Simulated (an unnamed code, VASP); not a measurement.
# CuSiO3 in two plane-wave programs, part 2 of 2

Aim: how closely do two programs agree when they are given the same cell, functional and k mesh?  The cell comes out of the VASP series on this material, whose earlier steps may have relaxed, scaled or displaced it; both programs get it as it stands.

VASP 6.6.1 and the unnamed code.

So far. Step 2 (VASP: band structure, PBEsol): The run ends at a pressure of 0.03 GPa, with forces up to 0.0084 eV/Å.

## (3) the unnamed code: band structure, PBEsol

Level of this step: the unnamed code beside VASP: Kohn-Sham DFT, plane waves, PBEsol (unnamed code).

The unnamed code runs on its default PAW (the set named soft_2) files.

The same cell, functional, mesh and smearing now go to the unnamed code, which takes its cutoff from its data sets.

input.yaml

```yaml
crystal:
  lattice:
    - [8.9139591707, 0.0, 0.0]
    - [0.0, 2.8688644792, 0.0]
    - [0.0, 0.0, 4.6954731614]
  atoms:
    - { symbol: Si, position: [0.75, 0.5, 0.887039153] }
    - { symbol: Si, position: [0.25, 0.5, 0.112960847] }
    - { symbol: Cu, position: [0.5, 0.0, 0.5] }
    - { symbol: Cu, position: [0.0, 0.0, 0.5] }
    - { symbol: O, position: [0.5967789842, 0.5, 0.6936744412] }
    - { symbol: O, position: [0.4032210158, 0.5, 0.3063255588] }
    - { symbol: O, position: [0.9032210158, 0.5, 0.6936744412] }
    - { symbol: O, position: [0.0967789842, 0.5, 0.3063255588] }
    - { symbol: O, position: [0.25, 0.0, 0.9310257324] }
    - { symbol: O, position: [0.75, 0.0, 0.0689742676] }
hamiltonian:
  xc: pbesol
  pseudopotentials: { kind: paw }
kpoints:
  mp_grid: { grid: [3, 8, 5] }
  band_path:
    path:
      - [0.0, 0.0, 0.0]
      - [0.0, 0.18182, 0.0]
      - [0.0, 0.40909, 0.0]
      - [0.0, 0.5, 0.09091]
      - [0.0, 0.5, 0.31818]
      - [0.0, 0.5, 0.5]
      - [0.0, 0.27273, 0.5]
      - [0.0, 0.04545, 0.5]
      - [0.0, 0.0, 0.36364]
      - [0.0, 0.0, 0.13636]
      - [0.04545, 0.0, 0.0]
      - [0.27273, 0.0, 0.0]
      - [0.5, 0.0, 0.0]
      - [0.5, 0.18182, 0.0]
      - [0.5, 0.40909, 0.0]
      - [0.5, 0.5, 0.04545]
      - [0.5, 0.5, 0.27273]
      - [0.5, 0.5, 0.5]
      - [0.5, 0.31818, 0.5]
      - [0.5, 0.09091, 0.5]
      - [0.5, 0.0, 0.40909]
      - [0.5, 0.0, 0.18182]
      - [0.0, 0.0, 0.5]
      - [0.22727, 0.0, 0.5]
      - [0.45455, 0.0, 0.5]
      - [0.36364, 0.5, 0.0]
      - [0.13636, 0.5, 0.0]
      - [0.04545, 0.5, 0.5]
      - [0.27273, 0.5, 0.5]
      - [0.5, 0.5, 0.5]
    npoints: 1
scf:
  occupations: { method: gaussian, width: 0.05 }
  n_extra_bands: 11
output:
  forces: true
  stress: true
  eigenvalues: true
```

Command:

```
$ dft run input.yaml --threads 4 --pin off --max-ram 9216MiB --backend cpu --events-out ev --progress --plain --runs-dir out
```

Numbers of over 12 decimals in the logs are rounded to 6 here.

The program printed:

```text
scf.n_extra_bands = 11 over 41 filled bands (N_el = 82.0): the run solves 52 bands
Engine: dft, x86_64-unknown-linux-gnu
Pseudopotentials: kind: paw
Pseudopotential: Si, paw, valence charge 4, recommended cutoff 420 eV (normal), Si.paw
Pseudopotential: Cu, paw, valence charge 19, recommended cutoff 420 eV (normal), Cu.paw
Pseudopotential: O, paw, valence charge 6, recommended cutoff 420 eV (normal), O.paw
Functional definition: PBEsol
  exchange = pbesol_x
  correlation = pbesol_c
Crystal: 10 atoms, lattice volume = 120.077 Å³
Basis set: ecut = 420 eV, 2351 PW (Γ), exchange–correlation on 120×40×64 points (8 copies of the dense FFT grid, shifted against one another)
Bands: 52, of which v1, the nominal top of the filled ones, is band 41 counted from 1 (40 counted from 0)
Symmetry: 8 space group operations
Space group: Pmma (ITA 51), of the structure as read, at distance tolerance 4.9e-5 Å
k-points: 30 of 120
Non-local potential: Si, projectors of the file, l = 0: 2, l = 1: 2, l = 2: 2
Non-local potential: Cu, projectors of the file, l = 0: 3, l = 1: 2, l = 2: 3, l = 3: 1
Non-local potential: O, projectors of the file, l = 0: 2, l = 1: 2, l = 2: 1
PAW form: soft (Blöchl's): semilocal exchange-correlation on the pseudo side does not see the compensation charge
PAW frozen core: Si, regenerated for the run's functional, and the local potential with it (the file was generated under x = pbe(κ = 0.804, μ = 0.219515), c = pbe(β = 0.066725))
PAW frozen core: Cu, regenerated for the run's functional, and the local potential with it (the file was generated under x = pbe(κ = 0.804, μ = 0.219515), c = pbe(β = 0.066725))
PAW frozen core: O, regenerated for the run's functional, and the local potential with it (the file was generated under x = pbe(κ = 0.804, μ = 0.219515), c = pbe(β = 0.066725))
PAW one-centre angular grid: Si, 110 points (default); XC on 64 Gauss nodes
PAW one-centre angular grid: Cu, 590 points (default); XC on 64 Gauss nodes
PAW one-centre angular grid: O, 110 points (default); XC on 64 Gauss nodes
Initial density: superposition of atomic densities (neutral atoms: chi_scale 0, normalization atom), corrected by the library's trained network
Initial wavefunctions: pseudopotential atomic-orbital guess
Functional: x = pbesol(κ = 0.804, μ = 0.123457), c = pbesol(β = 0.046)
SCF iter   1: F=—  HF=-17788.630957 eV  |F-HF|=—  |Δ(HF+E_count)|=         —  Δρ=1.51e-2  dr2=2.08e-1  ethr=1.77e-3  ⟨swp⟩=6.0  Hψ=6690  notcnv=0  defer=37
preconditioner: auto → LDOS  [insulator: Δε(μ)=0.078 eV  Ē_g=13.430 eV  σ=0.050 eV  W_gap=0.72  n_scr=26 (ndim 8)  ℏωp=27.5 eV  f_vac=0.135  D(μ)=2.82/eV (n_scr^D=14)  ε∞_Penn≈5.2  β→1.0]
SCF iter   2: F=—  HF=-17788.660445 eV  |F-HF|=—  |Δ(HF+E_count)|=   2.95e-2  Δρ=1.90e-2  dr2=2.53e-1  ethr=2.54e-4  ⟨swp⟩=3.0  Hψ=3232  notcnv=0  defer=120
SCF iter   3: F=—  HF=-17788.576730 eV  |F-HF|=—  |Δ(HF+E_count)|=   8.37e-2  Δρ=5.06e-3  dr2=1.82e-2  ethr=2.54e-4  ⟨swp⟩=2.1  Hψ=2503  notcnv=0  defer=120
SCF iter   4: F=—  HF=-17788.574851 eV  |F-HF|=—  |Δ(HF+E_count)|=   1.88e-3  Δρ=3.59e-3  dr2=1.06e-2  ethr=2.22e-5  ⟨swp⟩=2.3  Hψ=2197  notcnv=0  defer=120
SCF iter   5: F=—  HF=-17788.572911 eV  |F-HF|=—  |Δ(HF+E_count)|=   1.94e-3  Δρ=1.13e-3  dr2=1.12e-3  ethr=1.30e-5  ⟨swp⟩=2.0  Hψ=1734  notcnv=0  defer=120
SCF iter   6: F=—  HF=-17788.572779 eV  |F-HF|=—  |Δ(HF+E_count)|=   1.32e-4  Δρ=2.88e-4  dr2=6.24e-5  ethr=1.37e-6  ⟨swp⟩=2.0  Hψ=2230  notcnv=0  defer=120
SCF iter   7: F=—  HF=-17788.572552 eV  |F-HF|=—  |Δ(HF+E_count)|=   2.27e-4  Δρ=4.25e-5  dr2=8.88e-7  ethr=7.61e-8  ⟨swp⟩=2.0  Hψ=2402  notcnv=0  defer=120
SCF iter   8: F=—  HF=-17788.572552 eV  |F-HF|=—  |Δ(HF+E_count)|=   5.46e-7  Δρ=9.57e-6  dr2=1.06e-7  ethr=1.08e-9  ⟨swp⟩=2.1  Hψ=2148  notcnv=0  defer=120
SCF iter   9: F=-17788.572552 eV  HF=-17788.572552 eV  |F-HF|=8.66e-10  |Δ(HF+E_count)|=   4.24e-9  Δρ=2.74e-6  dr2=4.40e-9  ethr=1.22e-10  ⟨swp⟩=10.6  Hψ=6428  notcnv=0
SCF 1 converged in 9 iterations: F = -17788.572552 eV  dr2 = 4.40e-9
  greatest PAW one-centre occupation: 1.000 electrons in one spin orbital (limit 2), on the Cu atom at site 3 (counted from 0), in its partial waves of l = 0
NSCF: frozen V_eff on 30 k-points
SCF converged after 9 iterations
Free energy (F): -17788.572552 eV
Harris-Foulkes:  -17788.572552 eV  (|F-HF|=8.66e-10)
Internal energy: -17788.567612 eV  (E = F + TS)
E sigma→0 (E₀):  -17788.570082 eV
Entropy (-TS):   -0.004940 eV (-0.494 meV/atom)
Fermi energy:    6.994034 eV
--- Per-component energies (eV) ---
  E_band       = -1167.942062
  E_kinetic    = 1740.210903
  E_local      = -14612.862366  (includes V_loc(G=0)·N_el)
  E_nonlocal   = 1125.747304
  E_hartree    = 6289.618391
  E_xc         = -722.903117
  E_vxc        = -883.265643  (∫ρ·V_xc dr)
  E_paw        = -5165.776611  (= ΣΔE_a)
  E_vpaw       = -1117.021812  (= ΣTr[D̂ρ^β])
  E_aug_tail   = 0.015368  (compensation charges beyond the density's cutoff)
  E_ewald      = -6443.304738
  E_core_change = 0.687253  (= ΣΔE_core)
  E_smearing   = -0.004940  (= −TS)
  E_closure    = -0.000000  (closes the sum)
  Σ components = -17788.572552   (vs F -17788.572552, Δ=0.00e0)
--- Forces (eV/Å), atoms counted from 1 ---
  atom   1  Si     0.00000000     0.00000000    -0.06509205
  atom   2  Si    -0.00000000    -0.00000000     0.06509205
  atom   3  Cu     0.00000000    -0.00000000     0.00000000
  atom   4  Cu     0.00000000     0.00000000     0.00000000
  atom   5  O      0.02987303    -0.00000000     0.00987303
  atom   6  O     -0.02987303    -0.00000000    -0.00987303
  atom   7  O     -0.02987303     0.00000000     0.00987303
  atom   8  O      0.02987303    -0.00000000    -0.00987303
  atom   9  O     -0.00000000     0.00000000     0.04710929
  atom  10  O      0.00000000    -0.00000000    -0.04710929
  max |Σ_I F_I| component: 6.94e-18 eV/Å
--- Stress (GPa, compression-positive) ---
       -0.634438      -0.000000       0.000000
       -0.000000      -0.844678       0.000000
        0.000000       0.000000      -0.422444
  P = ⅓ Tr σ = -0.6339 GPa (-6.339 kbar)
--- Band table (eV; the first three rows and the last of 30) ---
  k-point 0: bands = [... 37 lower, 5.3529, 5.6746, 6.1240, 7.3932, 7.6122, 9.3932, 10.8073, 12.5588, ... 7 higher]
  k-point 1: bands = [... 37 lower, 5.3941, 5.6829, 6.1723, 7.3877, 7.6061, 9.8483, 11.0310, 12.5381, ... 7 higher]
  k-point 2: bands = [... 37 lower, 5.4924, 5.7043, 6.2603, 7.3789, 7.5965, 10.8991, 11.4435, 12.2360, ... 7 higher]
  k-point 29: bands = [... 37 lower, 5.5850, 5.8009, 6.0099, 6.8381, 6.8879, 12.9556, 13.4037, 13.8435, ... 7 higher]
```

It took 3.5 s on 4 threads of AMD EPYC 7B13 (Zen 3), shared host; peak memory 0.6 GiB; 13 s of CPU time.

## (4) Differences

Known differences besides the PAW data sets themselves: the data sets hold 82 valence electrons in the unnamed code (default PAW (the set named soft_2) files) and 66 in VASP; the cutoff is 420 eV in the unnamed code and 520 eV in VASP; the unnamed code makes its cores anew for this functional, VASP keeps those of its PBE data sets. Total energies have different zeros and are not compared.

The two programs side by side:

```
      quantity  unnamed  VASP  difference
pressure (GPa)   -0.63  0.03       -0.67
```

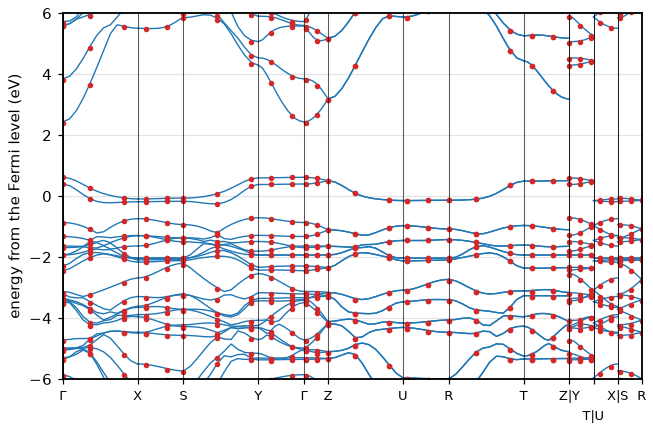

Bands from VASP (lines) and levels from the unnamed code (dots). Dots without a line are higher empty bands that the VASP plot leaves out.

At this near-relaxed geometry the largest component of a force difference is 64 meV/Å. Levels from 3 eV below to 2 eV above the Fermi level differ by 9 meV r.m.s. and 41 meV at most; each VASP level is matched to the nearest of the unnamed code, which flatters the figure a little. The unnamed code's pressure holds a Pulay correction of 0.65 GPa; VASP's holds none.

## (5) Looking for the cause

The difference is large enough to ask for its cause, so further runs change the set-up of one program at a time, as the table lists.

```
                                                           run  r.m.s. force difference (meV/Å)
                                                      as above                               25
cores kept as stored, as VASP does, whose cores stay as stored                               21
                     unnamed's larger PAW set (cutoff 1050 eV)                               31
                   norm-conserving potentials (cutoff 1252 eV)                               51
```

Wall times of the further runs, in the table's order: the unnamed code 3.9 s, the unnamed code 19 s and the unnamed code 15 s, on 4 threads of AMD EPYC 7B13 (Zen 3), shared host.

## (6) VASP: electric field gradients, PBEsol

Field gradients test the density near the nuclei, where the PAW reconstruction matters most.

INCAR

```
SYSTEM = CuSiO3
PREC = Accurate
ENCUT = 520
EDIFF = 1E-07
NELM = 100
ISMEAR = 0
SIGMA = 0.05
LREAL = .FALSE.
ALGO = Normal
GGA = PS
NBANDS = 43
LASPH = .TRUE.
LORBIT = 11
LWAVE = .FALSE.
LCHARG = .FALSE.
KPAR = 8
LEFG = .TRUE.
```

POSCAR

```
CuSiO3
1.0
    8.9139591707      0.0000000000      0.0000000000
    0.0000000000      2.8688644792      0.0000000000
    0.0000000000      0.0000000000      4.6954731614
Si Cu O
2 2 6
Direct
    0.7500000000      0.5000000000      0.8870391530
    0.2500000000      0.5000000000      0.1129608470
    0.5000000000      0.0000000000      0.5000000000
    0.0000000000      0.0000000000      0.5000000000
    0.5967789842      0.5000000000      0.6936744412
    0.4032210158      0.5000000000      0.3063255588
    0.9032210158      0.5000000000      0.6936744412
    0.0967789842      0.5000000000      0.3063255588
    0.2500000000      0.0000000000      0.9310257324
    0.7500000000      0.0000000000      0.0689742676
```

KPOINTS

```
Automatic mesh
0
Gamma
3 8 5
0 0 0
```

The projector-augmented-wave data sets are Si, Cu and O (PBE family, release 64).

Command:

```
$ mpirun -np 8 vasp_std
```

The program printed:

```text
[banner, memory and clock lines left out]
running    8 mpi-ranks, on    1 nodes
[...]
[... a notice as in an earlier step ...]

 [... a notice as in an earlier step ...]

 LDA part: xc-table for (Slater+PW92), standard interpolation
 POSCAR, INCAR and KPOINTS ok, starting setup
[...]
entering main loop
       N       E                     dE             d eps       ncg     rms          rms(c)
DAV:   1     0.815835412615E+03    0.81584E+03   -0.30359E+04  2588   0.183E+03
DAV:   2     0.536636035395E+02   -0.76217E+03   -0.69406E+03  2884   0.471E+02
DAV:   3    -0.746814437475E+02   -0.12835E+03   -0.12451E+03  3186   0.214E+02
DAV:   4    -0.819770776253E+02   -0.72956E+01   -0.71903E+01  3952   0.540E+01
[...]
DAV:  15    -0.696046841765E+02   -0.14634E-05   -0.96915E-06  2920   0.176E-02    0.341E-03
DAV:  16    -0.696046846001E+02   -0.42360E-06   -0.19159E-06  3816   0.115E-02    0.195E-03
DAV:  17    -0.696046845441E+02    0.55928E-07   -0.30988E-07  2664   0.384E-03
ion   1
[...]
0.0000000     0.0000000    -0.0000000    12.1902279     0.0000000    67.5490074
     0.0000293     0.0000000    -0.0000000    12.1902246     0.0000000    67.5489893
     0.0000403     0.0000000    -0.0000000    12.1902224     0.0000000    67.5489773
     0.0000555     0.0000000    -0.0000000    12.1902187     0.0000000    67.5489567
     0.0000765     0.0000000    -0.0000000    12.1902124     0.0000000    67.5489221

ion  10
     0.0000000     0.0000000    -0.0000000     3.5799994    -0.0000000    20.0219443
     0.0000293     0.0000000    -0.0000000     3.5799994    -0.0000000    20.0219442
     0.0000403     0.0000000    -0.0000000     3.5799993    -0.0000000    20.0219440
     0.0000555     0.0000000    -0.0000000     3.5799993    -0.0000000    20.0219437
     0.0000765     0.0000000    -0.0000000     3.5799992    -0.0000000    20.0219432

     0.0000000     0.0000000    -0.0000000    12.1902279    -0.0000000    67.5490074
     0.0000293     0.0000000    -0.0000000    12.1902246    -0.0000000    67.5489893
     0.0000403     0.0000000    -0.0000000    12.1902224    -0.0000000    67.5489773
     0.0000555     0.0000000    -0.0000000    12.1902187    -0.0000000    67.5489567
     0.0000765     0.0000000    -0.0000000    12.1902124    -0.0000000    67.5489221

   1 F= -.69604685E+02 E0= -.69602171E+02  d E =-.502763E-02
```

Parts of OUTCAR (step 6):

```text
  Total        0.0399741     -0.0185039      0.0302453      0.0000000      0.0000000      0.0000000
  in kB        0.5333711     -0.2468956      0.4035597      0.0000000      0.0000000      0.0000000
  external PRESSURE =       0.2300117 kB  Pullay stress =       0.0000000 kB

 POSITION                                       TOTAL-FORCE (eV/Angst)
 -----------------------------------------------------------------------------------
      6.68547      1.43443      4.16507         0.000000      0.000000     -0.001335
      2.22849      1.43443      0.53040         0.000000      0.000000      0.001335
      4.45698      0.00000      2.34774         0.000000      0.000000      0.000000
      0.00000      0.00000      2.34774         0.000000      0.000000      0.000000
      5.31966      1.43443      3.25713        -0.002207     -0.000000      0.005772
      3.59430      1.43443      1.43834         0.002207      0.000000     -0.005772
      8.05128      1.43443      3.25713         0.002207      0.000000      0.005772
      0.86268      1.43443      1.43834        -0.002207      0.000000     -0.005772
      2.22849      0.00000      4.37161         0.000000      0.000000     -0.008470
      6.68547      0.00000      0.32387         0.000000      0.000000      0.008470
 -----------------------------------------------------------------------------------
    total drift:                                0.000000      0.000000      0.000000

  FREE ENERGIE OF THE ION-ELECTRON SYSTEM (eV)
  ---------------------------------------------------
  free  energy   TOTEN  =       -69.6046845441 eV

  energy  without entropy=      -69.5996569107  energy(sigma->0) =      -69.60217073

[... 1 part as in an earlier step ...]

[... 2 further parts left out ...]
[key lines of the parts left out:]
E-fermi :   3.8597
```

The run ends at a pressure of 0.02 GPa, with forces up to 0.0085 eV/Å.

## (7) the unnamed code: electric field gradients, PBEsol

The same cell, functional, mesh and smearing now go to the unnamed code, which takes its cutoff from its data sets.

The cell comes out of the VASP series on this material, whose earlier steps may have relaxed, scaled or displaced it; both programs get it as it stands.

input.yaml, the sections that differ from step 3:

```yaml
kpoints:
  mp_grid: { grid: [3, 8, 5] }
scf:
  occupations: { method: gaussian, width: 0.05 }
  n_extra_bands: 6
output:
  forces: true
  stress: true
  eigenvalues: true
  efg: {}
# crystal, hamiltonian: as in step 3
```

Command:

```
$ dft run input.yaml --threads 4 --pin off --max-ram 9216MiB --backend cpu --events-out ev --progress --plain --runs-dir out
```

The program printed:

```text
[...]
Crystal: 10 atoms, lattice volume = 120.077 Å³
Basis set: ecut = 420 eV, 2351 PW (Γ), exchange–correlation on 120×40×64 points (8 copies of the dense FFT grid, shifted against one another)
Bands: 47, of which v1, the nominal top of the filled ones, is band 41 counted from 1 (40 counted from 0)
Symmetry: 8 space group operations
[...]
k-points: 30 of 120
[...]
k-point 0: bands = [... 37 lower, 5.3528, 5.6745, 6.1240, 7.3931, 7.6121, 9.3932, 10.8073, 12.5588, ... 2 higher]
  k-point 1: bands = [... 37 lower, 5.3941, 5.6828, 6.1722, 7.3876, 7.6061, 9.8483, 11.0310, 12.5381, ... 2 higher]
  k-point 2: bands = [... 37 lower, 5.4923, 5.7042, 6.2602, 7.3788, 7.5965, 10.8992, 11.4435, 12.2360, ... 2 higher]
  k-point 29: bands = [... 37 lower, 5.5849, 5.8008, 6.0098, 6.8380, 6.8878, 12.9556, 13.4037, 13.8435, ... 2 higher]
[key lines of the parts left out:]
SCF converged after 8 iterations
Free energy (F): -17788.572552 eV
Fermi energy:    6.993936 eV
P = ⅓ Tr σ = -0.6333 GPa (-6.333 kbar)
```

The job ended after 2.6 s (4 threads; peak memory 0.6 GiB; 8.6 s of CPU time).

The run ends at a pressure of -0.63 GPa, with forces up to 0.065 eV/Å.

## (8) Differences

What differs besides the data sets and the points named for the pairs above, as far as they apply: the unnamed code adds the response of the frozen cores to the gradients, VASP leaves it out. Total energies have different zeros and are not compared.

The two programs side by side:

```
         quantity  unnamed  VASP  difference
   pressure (GPa)   -0.63   0.02       -0.66
Vzz at Si1 (V/Å²)    21.7   21.8        -0.1
Vzz at Si2 (V/Å²)    21.7   21.8        -0.1
Vzz at Cu3 (V/Å²)   -59.6  -58.5        -1.1
Vzz at Cu4 (V/Å²)   -59.6  -58.5        -1.1
 Vzz at O5 (V/Å²)   -88.5  -87.9        -0.6
 Vzz at O6 (V/Å²)   -88.5  -87.9        -0.6
 Vzz at O7 (V/Å²)   -88.5  -87.9        -0.6
 Vzz at O8 (V/Å²)   -88.5  -87.9        -0.6
 Vzz at O9 (V/Å²)    89.3   86.7        +2.6
Vzz at O10 (V/Å²)    89.3   86.7        +2.6
```

At this near-relaxed geometry the largest component of a force difference is 64 meV/Å. The unnamed code's pressure holds a Pulay correction of 0.65 GPa; VASP's holds none.

## (9) Further runs

The difference is large enough to ask for its cause, so further runs change the set-up of one program at a time, as the table lists.

```
                                                           run  r.m.s. force difference (meV/Å)
                                                      as above                               25
cores kept as stored, as VASP does, whose cores stay as stored                               21
                     unnamed's larger PAW set (cutoff 1050 eV)                               31
```

Wall times of the further runs, in the table's order: the unnamed code 2.2 s and the unnamed code 17 s, on 4 threads of AMD EPYC 7B13 (Zen 3), shared host.

## (10) Results

```yaml
r_m_s_force_difference_band_structure_pbesol: 25 meV/Å
difference_in_pressure_band_structure_pbesol: -0.67 GPa
r_m_s_force_difference_electric_field_gradients_pbesol: 25 meV/Å
difference_in_pressure_electric_field_gradients_pbesol: -0.66 GPa
```

In words: The r.m.s. force difference is 25 meV/Å (band structure, PBEsol), beyond the 12 meV/Å picked in this series as the mark of a large difference. For band structure, PBEsol: no further run halves the r.m.s. force difference (one raises it to 51 meV/Å); only the unnamed code's side was varied. For electric field gradients, PBEsol: no further run halves the r.m.s. force difference; only the unnamed code's side was varied. 2 further runs on this material are not shown. How closely two codes agree says nothing of how well the functional describes the real material.

[Lines on the potential files, build, host, timing and source positions are cut from VASP's logs without a mark.]

[Logs are printed without paths, hosts, clocks, repeated set-up lines and the standing remarks that a program may print on its own settings, such as how far it seeks lower states.]

[Hosts, paths, dates, database ids (printed as entryN), source tags and the programs' standing remarks are cut or masked in the printed files.]
